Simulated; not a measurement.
## Where V_F puts its levels in the gap of KF (Fm-3m)

Wanted: the transition levels of a vacancy in KF (Fm-3m), from a cell of 54 host atoms with 1 F taken out.

Program: an electronic-structure code. Level of theory: place-levels on PBEsol runs: charge-transition levels and formation energies with image-charge correction and potential alignment at the atomic sites; PAW set soft_1. Results are calculated unless marked as measured.

## 1. Starting point

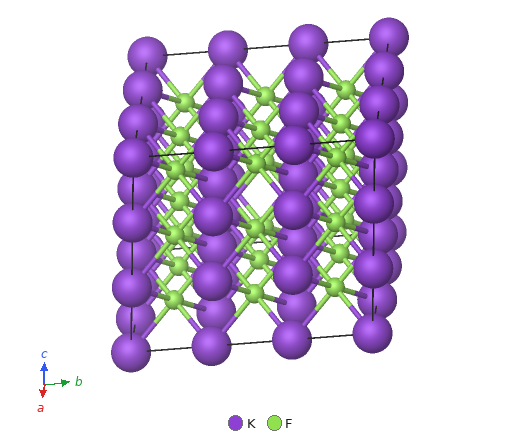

Start, viewed slightly off an axis; potassium purple, fluorine green. Bonds to atoms that aren't drawn are left out. Some periodic images of atoms are drawn too.

The cell holds 53 atoms: 27 K and 26 F. Its edges and angles: a = 11.262 Å, b = 11.262 Å, c = 11.262 Å, α = 60.0°, β = 60.0°, γ = 60.0°. It derives from KF (space group Fm-3m). Nearest the centre at fractional (0.500, 0.500, 0.500): K28 at 2.65 Å, K32 at 2.65 Å, K44 at 2.65 Å, K34 at 2.65 Å, K50 at 2.65 Å, K46 at 2.65 Å, F12 at 3.75 Å, F24 at 3.75 Å.

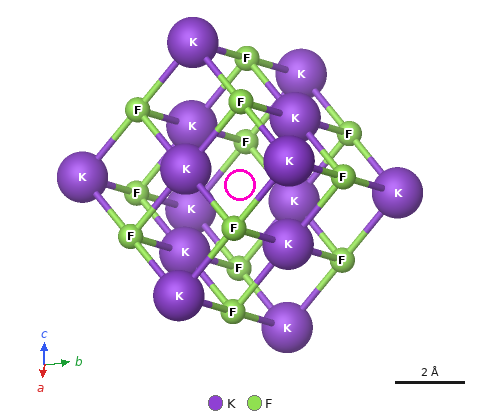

The atoms within 5 Å of the centre. A ring marks the centre wherever it is empty.

Screening for the image-charge correction: ε∞ = 2.02, ε0 = 6.21, from a response run on this crystal (DFPT, PBEsol) at that run's own cell.

The cell's shortest repeat is 11.3 Å.

## 2. The runs of each charge state

Levels follow from differences of total energies between charge states, each relaxed by itself.

Each atom starts 0.05 Å or so off its site in a random direction: a symmetric start keeps its symmetry, and would miss off-centre moves and Jahn–Teller distortions. Forces are taken at one point at (¼, ¼, ¼). The cell holds 1 electron more than the neutral one, with a uniform background that keeps it neutral on the whole.

The sampling was tested on the host first: at the k-points planned (1x1x1 shifted 0.25 0.25 0.25) its energy lies 0.000 eV an atom from the dense-mesh value, under the bound of 0.02 eV set for this test; that bounds the host's error, not the defect's.

One of the inputs; charge, spin and start change from state to state.

Contents of qm1.relax/input.yaml:

```yaml
crystal:
  lattice:
    - [0.0, 7.9632402, 7.9632402]
    - [7.9632402, 0.0, 7.9632402]
    - [7.9632402, 7.9632402, 0.0]
  atoms:
    - { symbol: K, position: [0.0, 0.0, 0.0] }
    - { symbol: F, position: [0.16666667, 0.16666667, 0.16666667] }
[... 6 atom lines left out ...]
    - { symbol: K, position: [0.0, 0.33333333, 0.33333333] }
    - { symbol: F, position: [0.16666667, 0.5, 0.5] }
[... 1 atom line left out ...]
    - { symbol: F, position: [0.16666667, 0.5, 0.83333333] }
[... 3 atom lines left out ...]
    - { symbol: F, position: [0.16666667, 0.83333333, 0.5] }
    - { symbol: K, position: [0.0, 0.66666667, 0.66666667] }
[... 4 atom lines left out ...]
    - { symbol: F, position: [0.5, 0.16666667, 0.5] }
[... 1 atom line left out ...]
    - { symbol: F, position: [0.5, 0.16666667, 0.83333333] }
[... 1 atom line left out ...]
    - { symbol: F, position: [0.5, 0.5, 0.16666667] }
[... 1 atom line left out ...]
    - { symbol: K, position: [0.33333333, 0.33333333, 0.66666667] }
    - { symbol: F, position: [0.5, 0.5, 0.83333333] }
[... 1 atom line left out ...]
    - { symbol: F, position: [0.5, 0.83333333, 0.16666667] }
    - { symbol: K, position: [0.33333333, 0.66666667, 0.33333333] }
    - { symbol: F, position: [0.5, 0.83333333, 0.5] }
    - { symbol: K, position: [0.33333333, 0.66666667, 0.66666667] }
[... 4 atom lines left out ...]
    - { symbol: F, position: [0.83333333, 0.16666667, 0.5] }
[... 3 atom lines left out ...]
    - { symbol: F, position: [0.83333333, 0.5, 0.16666667] }
    - { symbol: K, position: [0.66666667, 0.33333333, 0.33333333] }
    - { symbol: F, position: [0.83333333, 0.5, 0.5] }
    - { symbol: K, position: [0.66666667, 0.33333333, 0.66666667] }
[... 3 atom lines left out ...]
    - { symbol: K, position: [0.66666667, 0.66666667, 0.33333333] }
[... 2 atom lines left out ...]
    - { symbol: F, position: [0.83333333, 0.83333333, 0.83333333] }
  host:
    repeats: [3, 3, 3]
    atoms:
      - { symbol: K, position: [0.0, 0.0, 0.0] }
      - { symbol: F, position: [0.5, 0.5, 0.5] }
total_charge: -1
basis:
  ecutwfc: 420
  xc_grid: 2
hamiltonian:
  xc: pbesol
  pseudopotentials: { kind: paw, paw: { folder: soft_1 }, xc_functional: pbe }
kpoints:
  mp_grid: { grid: [1, 1, 1], shift: [0.25, 0.25, 0.25] }
scf:
  occupations: { method: fixed }
  max_iter: 100
output:
  forces: true
  charged_corrections:
    epsilon: 2.02
    static_epsilon: 6.21
    defect_position: [0.5, 0.5, 0.5]
relax:
  f_tol: 0.02
  max_steps: 80
  random_displacement: { amplitude: 0.05, seed: 7423 }
checkpoint:
  write: "../qm1.relax.run"
  compress: false
  write_wavefunctions: true
  write_every: 100000
```

The run is started by

```
dft run input.yaml --threads 4 --pin off --max-ram 7536MiB --backend cpu --events-out ev --progress --plain --runs-dir out
```

The relaxed structure is kept and the sampling changed to a 2×2×2 shifted mesh.

The run of this state that the levels use, under PBEsol:

Contents of qm1.point/input.yaml:

```yaml
crystal:
  checkpoint: "../qm1.relax.run"
  host: checkpoint
total_charge: -1
basis:
  ecutwfc: 420
  xc_grid: 2
hamiltonian:
  xc: pbesol
  pseudopotentials: { kind: paw, paw: { folder: soft_1 }, xc_functional: pbe }
kpoints:
  mp_grid: { grid: [2, 2, 2], shift: [0.5, 0.5, 0.5] }
scf:
  occupations: { method: fermi_dirac, width: 0.01 }
  max_iter: 100
output:
  forces: true
  eigenvalues: true
  charged_corrections:
    epsilon: 2.02
    static_epsilon: 6.21
    defect_position: [0.5, 0.5, 0.5]
  eigenstates: { localisation: true }
  populations: true
  band_densities: [{ bands: [v1, v1] }, { bands: [c1, c1] }]
  write_density: true
  write_potential: true
  volumetric_format: npy
checkpoint:
  read: "../qm1.relax.run"
  write: "../qm1.point.run"
  compress: false
  write_wavefunctions: false
  write_every: 100000
```

Relaxations under PBEsol at one point at (¼, ¼, ¼); times on 4 threads of Intel Xeon Platinum 8259CL at 2.50GHz (Skylake/Cascade Lake), shared host:

```
charge  moment (μB)  occupations    outcome  steps  largest displacement against the far atoms (Å)     time
    −1            0        fixed  converged      4                                            0.08     64 s
     0            1        fixed  converged      4                                            0.10  1.9 min
    +1            0        fixed  converged      4                                            0.19     57 s
```

Single points under PBEsol at a 2×2×2 shifted mesh; times on 4 threads of Intel Xeon Platinum 8259CL at 2.50GHz (Skylake/Cascade Lake), shared host:

```
charge  moment (μB)  occupations    outcome     time
    −1            0  fermi-dirac  converged     97 s
     0            1  fermi-dirac  converged  3.2 min
    +1            0  fermi-dirac  converged     92 s
```

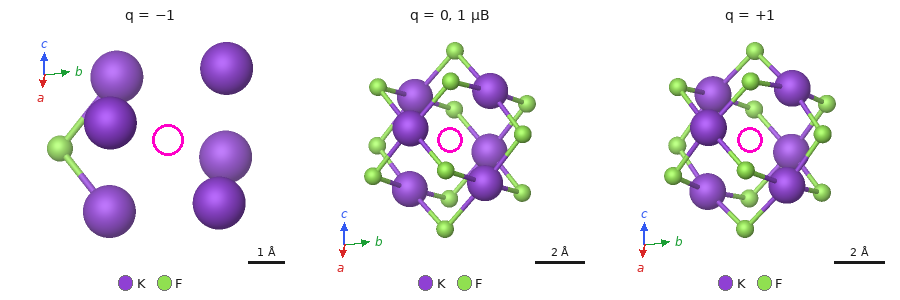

The structures near the centre after relaxation with PBEsol, by charge. A ring marks the centre wherever it is empty. Bonds to atoms that aren't drawn are left out.

Distances (Å) from the ideal centre to the nearest atoms after relaxation with PBEsol:

```
charge  moment (μB)      1.      2.      3.      4.      5.      6.
    −1            0  K 2.72  K 2.73  K 2.73  K 2.74  K 2.74  K 2.75
     0            1  K 2.75  K 2.75  K 2.75  K 2.75  K 2.76  K 2.76
    +1            0  K 2.83  K 2.84  K 2.84  K 2.84  K 2.84  K 2.84
```

## 3. Levels against the band edges, PBEsol

A charged cell interacts with its images and the background, and its potential has another zero than the host's. place-levels removes the first by a point-charge model, screened by the static dielectric constant since the ions have relaxed around the charge, and the second by comparing potentials at atoms far from the defect.

The host is a run of the defect-free crystal in the same cutoffs, grids and k-points, so that basis and sampling errors cancel in part in the differences. Its band edges come from a run of the primitive cell that searches the zone for them. Chemical potentials are energies per atom of F (F2 molecule), run with the same functional and cutoff.

Contents of levels.point.yaml:

```yaml
host:
  run: host.point.run
  levels_from: { run: edges.point.run }
states: [qm1.point.run, q0_M1.point.run, qp1.point.run]
geometry_from:
  qm1.point.run: qm1.relax.run
  q0_M1.point.run: q0_M1.relax.run
  qp1.point.run: qp1.relax.run
chemical_potentials:
  F:
    energy: -797.650638
    dataset: "<sha256 of the dataset>"
epsilon: 2.02
static_epsilon: 6.21
vertical:
  - { from: qm1.point.run, to: qm1.point_neutral.run }
  - { from: qp1.point.run, to: qp1.point_neutral.run }
```

The run is started by

```
dft place-levels levels.point.yaml -- --threads 4 --pin off --max-ram 7536MiB
```

Numbers of over 12 decimals in the logs are rounded to 6 here.

The program printed:

```text
[... repeated set-up lines and file paths are left out, and long positions are rounded to six places ...]
(+1/0) 4.868 eV above the valence edge, 1.277 eV under the conduction edge
(0/-1) 6.253 eV above the valence edge (+6.342 eV without the band-filling correction), in the conduction band
formation energy of charge +1: +1.344 eV with the Fermi level at the valence edge
formation energy of charge 0: +6.213 eV with the Fermi level at the valence edge
formation energy of charge -1: +12.466 eV with the Fermi level at the valence edge
vertical -1 to 0: no energy, since no alignment is typed
  the change from vertical[0].from (qm1.point.run) to vertical[0].to (qm1.point_neutral.run): by its potential at epsilon 2.02 it stands at 0.501 0.501 0.500, with an rms radius of about 3.3 Å (1.9 1.9 1.9 Å across the planes of the cell's vectors); [...]
vertical +1 to 0: no energy, since no alignment is typed
  the change from vertical[1].from (qp1.point.run) to vertical[1].to (qp1.point_neutral.run): by its potential at epsilon 2.02 it stands at 0.500 0.500 0.500, with an rms radius of about 2.1 Å (1.2 1.2 1.2 Å across the planes of the cell's vectors); [...]
  edges by pbesol of host.levels_from (edges.point.run), its mesh sampled to repeats of 33.79 Å (the valence edge +0.026 eV and the conduction edge -0.203 eV from those of the host's own run), gap 6.145 eV; the host is sampled to repeats of 22.52 Å
  the defect's cells are sampled to repeats of 22.52 Å, like sampling
  charge +1: -61818.4689 eV with its correction of +0.265 eV, at epsilon 6.21, aligned at sites: -0.0686 eV, mean over 21 atomic sites at or beyond 5.63 Å from the defect at [0.5000, 0.5000, 0.5000], with +0.000000 for the charge's moments and without [...]
  charge 0: +0.000 eV for its dipole among its images, +0.000 omitted
  charge -1: -61804.2928 eV with its correction of +0.364 eV, at epsilon 6.21, aligned at sites: -0.0307 eV, mean over 21 atomic sites at or beyond 5.63 Å from the defect at [0.5000, 0.5000, 0.5000], with +0.000000 for the charge's moments and without [...]
  of states[2] (qp1.point.run): its alignment with the host at atomic sites is doubtful: the cell is too small to show whether the defect's potential has decayed: take a larger one
  of states[1] (q0_M1.point.run): its alignment with the host at atomic sites is doubtful: the cell is too small to show whether the defect's potential has decayed: take a larger one
  of states[0] (qm1.point.run): it parts from the run at its places by a charge that spreads by about 1.9 Å along one vector (1.6 Å or more is wide), by its potential at epsilon 2.02, taken for that of held ions (one typed too small widens it), where the cell [...]
  of vertical[0].from (qm1.point.run): it parts from the run at its places by a charge that spreads by about 1.9 Å along one vector (1.6 Å or more is wide), by its potential at epsilon 2.02, taken for that of held ions (one typed too small widens it), where [...]
```

The job ended after 0.59 s (4 threads of Intel Xeon Platinum 8259CL at 2.50GHz (Skylake/Cascade Lake), shared host).

Levels between the charges placed, in eV above the valence top:

```
        gap (eV)  (+1/0)  (0/−1)
PBEsol      6.15    4.87    6.25
```

Corrections by state:

```
charge  moment (μB)  image terms and alignment (eV)  band filling (eV)  ε used  over the lowest of its charge, as the program ranks them, band filling apart (eV)
    +1          0.0                           0.265                  -    6.21                                                                              0.000
     0          1.0                           0.000                  -       -                                                                              0.000
    −1          0.0                           0.364             -0.089    6.21                                                                              0.000
```

The charged structures listed were also run neutral, and place-levels reads from each pair, by the potential or the spins, how wide the charge is by which they differ; that can be the carrier of either run.

```
charge  rms radius (Å)  spread where it is widest against the cell (Å)  wide from (Å)  reading
    +1             2.1                                            1.19           1.59   narrow
    −1             3.3                                            1.93           1.59     wide
```

The neutral runs of these pairs need not share the spin of the lowest neutral state, and very wide values only mean spread over the cell.

From the program's caveats on the states, each cut to its opening words:

- charge +1, 0 (1 μB), −1: its alignment with the host at atomic sites is doubtful: the cell is too small to show whether the defect's potential has decayed: take a larger one
- charge −1: it parts from the run at its places by a charge that spreads by about 1.9 Å along one vector (1.6 Å or more is wide), by its potential at epsilon 2.02, taken [...]
- charge −1: a band-filling correction moves a carrier to the host's band edge, which changes its energy by -0.089 eV

The host's formation energy from the elements is -2.715 eV per atom; it sets how far the chemical potentials can move.

Limit set by the element alone; other compounds of these elements are not counted. Chemical potentials from the elements' reference states: F 0.00 eV, K -5.43 eV. Formation energies (F-rich), with the Fermi level at the valence top and at the conduction bottom (gap 6.15 eV):

```
charge  at valence top (eV)  at conduction bottom (eV)  correction included (eV)
    +1                 1.34                       7.49                      0.27
     0                 6.21                       6.21                      0.00
    −1                12.47                       6.32                      0.28
```

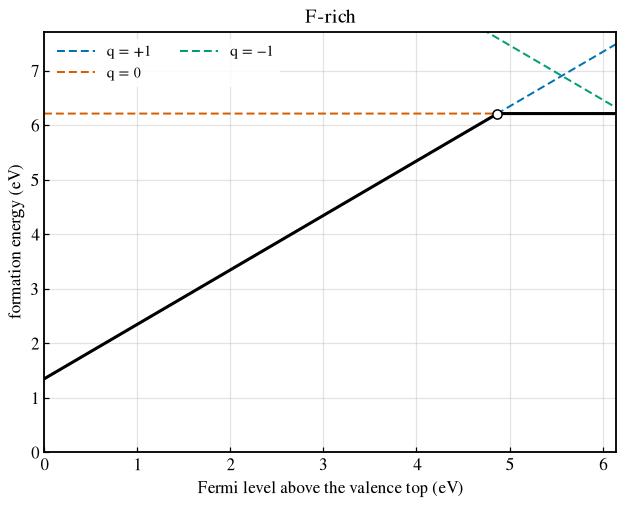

Formation energy against Fermi level; the thick line follows the lowest charge state and circles mark the transition levels.

Limit set by the element alone; other compounds of these elements are not counted. Chemical potentials from the elements' reference states: K 0.00 eV, F -5.43 eV. Formation energies (K-rich), with the Fermi level at the valence top and at the conduction bottom (gap 6.15 eV):

```
charge  at valence top (eV)  at conduction bottom (eV)  correction included (eV)
    +1                -4.08                       2.06                      0.27
     0                 0.78                       0.78                      0.00
    −1                 7.04                       0.89                      0.28
```

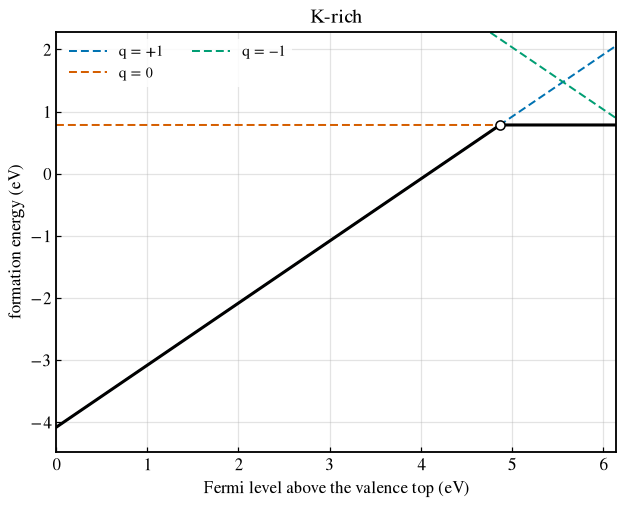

Formation energy against Fermi level; the thick line follows the lowest charge state and circles mark the transition levels.

## 4. The same at the relaxations' own k-points

The relaxations' own energies give the levels at their sampling, for comparison.

Contents of levels.relax_mesh.yaml:

```yaml
host:
  run: host.relax.run
  levels_from: { run: edges.relax.run }
states: [qm1.relax.run, q0_M1.relax.run, qp1.relax.run]
chemical_potentials:
  F:
    energy: -797.650638
    dataset: "<sha256 of the dataset>"
```

The run is started by

```
dft place-levels levels.relax_mesh.yaml -- --threads 4 --pin off --max-ram 7536MiB
```

The program printed:

```text
(+1/0) 4.816 eV above the valence edge, 1.329 eV under the conduction edge
(0/-1) 6.073 eV above the valence edge, 0.072 eV under the conduction edge
formation energy of charge +1: +1.344 eV with the Fermi level at the valence edge
formation energy of charge 0: +6.160 eV with the Fermi level at the valence edge
formation energy of charge -1: +12.233 eV with the Fermi level at the valence edge
  edges by pbesol of host.levels_from (edges.relax.run), its mesh sampled to repeats of 33.79 Å (the valence edge +0.025 eV and the conduction edge -0.203 eV from those of the host's own run), gap 6.145 eV; the host is sampled to repeats of 11.26 Å
[... the lines on each state left out ...]
```

The job ended after 0.24 s (4 threads).

Levels between neighbouring charges, in eV above the valence top:

```
                        gap (eV)  (+1/0)  (0/−1)
one point at (¼, ¼, ¼)      6.15    4.82    6.07
  a 2×2×2 shifted mesh      6.15    4.87    6.25
```

Going from one point at (¼, ¼, ¼) to a 2×2×2 shifted mesh moves the levels that carry no band-filling term by up to 0.05 eV and formation energies against the elements by up to 0.23 eV; band-filling terms, which differ between samplings, are in these energies.

## 5. What a wrong or other choice does

The levels are placed again with one choice changed, to see how much they rest on it.

levels.try1.yaml is levels.point.yaml with these lines changed:

```diff
-static_epsilon: 6.21
+static_epsilon: 2.02
```

The run is started by

```
dft place-levels levels.try1.yaml -- --threads 4 --pin off --max-ram 7536MiB
```

The program printed:

```text
(+1/0) 4.404 eV above the valence edge, 1.741 eV under the conduction edge
[...]
formation energy of charge +1: +1.808 eV with the Fermi level at the valence edge
formation energy of charge 0: +6.213 eV with the Fermi level at the valence edge
formation energy of charge -1: +12.466 eV with the Fermi level at the valence edge
vertical -1 to 0: no energy, since no alignment is typed
vertical +1 to 0: no energy, since no alignment is typed
[...]
[... the lines on each state left out ...]
```

It took 0.63 s on 4 threads of Intel Xeon Platinum 8259CL at 2.50GHz (Skylake/Cascade Lake), shared host.

The change: the electronic dielectric constant for relaxed ions.

Levels in eV above the valence top; the changed ones are not the defect's:

```
           gap (eV)  (+1/0)  (0/−1)
  changed      6.15    4.40    6.25
as set up      6.15    4.87    6.25
```

The largest shift is 0.46 eV, band-filling terms included.

## 6. Summary of results

```json
{
  "gap of the host": "6.15 eV (PBEsol)",
  "level (plus 1/0)": "4.87 eV above the valence top",
  "level (0/minus 1)": "6.25 eV above the valence top, past the conduction bottom (6.34 eV above the valence top without the band-filling term)",
  "lowest of the charges placed, just above the valence top (0.02 eV)": "+1",
  "lowest of the charges placed, just below the conduction bottom (0.02 eV)": "0",
  "lowest formation energy at mid-gap of the charges run, F-rich": "4.42 eV",
  "lowest formation energy at mid-gap of the charges run, K-rich": "-1.01 eV"
}
```

Of the charges placed (−1, 0 and +1), the lowest changes at 4.87 eV (+1/0) above the valence top, in a gap of 6.15 eV. Charges above +1 were not placed, so these runs say nothing of levels that involve them. States placed: +1 at 0 μB; 0 at 1 μB; −1 at 0 μB. Other spin states or structures, where not listed, weren't placed. The program finds carriers beyond a band edge of the host and adds a band-filling term at charge −1 (-0.09 eV); steps to such a charge show no bound level, and a defect level inside a band would be read the same way. Going from one point at (¼, ¼, ¼) to a 2×2×2 shifted mesh moves the levels that carry no band-filling term by up to 0.05 eV and formation energies against the elements by up to 0.23 eV; band-filling terms, which differ between samplings, are in these energies. The program doubts the alignment of potentials for at least one state, a sign that the cell is small. Keep in mind: PBEsol makes the gap too small and tends to spread out bound carriers; where a gas molecule sets a chemical potential or the host's formation energy, its binding is uncorrected.

[Logs are printed without paths, hosts, clocks, repeated set-up lines and the standing remarks that a program may print on its own settings, such as how far it seeks lower states.]

[Hosts, paths, dates, database ids (printed as entryN), source tags and the programs' standing remarks are cut or masked in the printed files.]

[Where a table of states has a column of steps, it counts the stored structures, which are thinned; the runs took as many ionic steps or more.]

[A defect's name tells the site on which it was built; relaxed atoms can leave that site.]

[For some hosts the program warned that the k-mesh of the response run may be too coarse for force constants and the static dielectric constant; such warnings are not shown here.]
